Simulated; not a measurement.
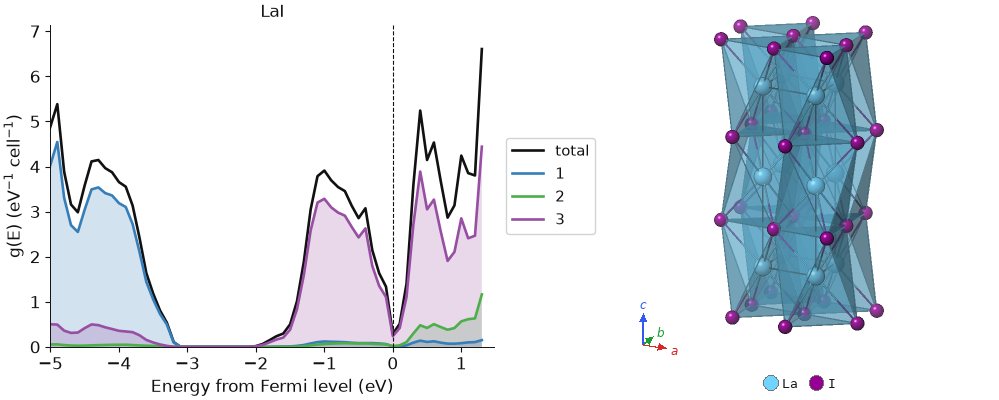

Density of states, beside the structure. Energies are counted from the Fermi level. The partial curves are projected on Löwdin-orthogonalised atomic shells.

Calculation on LaI, space group P6_3/mmc, 4 atoms in the cell, LaI type.

Computed with an electronic-structure code: DFT PBE+U by linear response, scalar-relativistic, plane waves, PAW, no spin polarisation, 8×8×4 k mesh, 420 eV cutoff.

The numbered curves are projections. Which is which? The candidates: I 5p, La 4f, La 5d.

1 is I 5p; 2 is La 4f; 3 is La 5d.

What is the density of states at the Fermi level?

It is a metal. The density of states at the Fermi level isn't well fixed here: it changes fast, and within 0.3 eV it runs from 0.29 to 3.6 per eV and cell.

Cost: the run behind this (4 atoms in its input) took 3.9 min of wall time on 4 threads of AMD EPYC 9R14 (Zen 4), with a peak memory of 1.3 GiB. The host was shared with other jobs. The program was a development build.
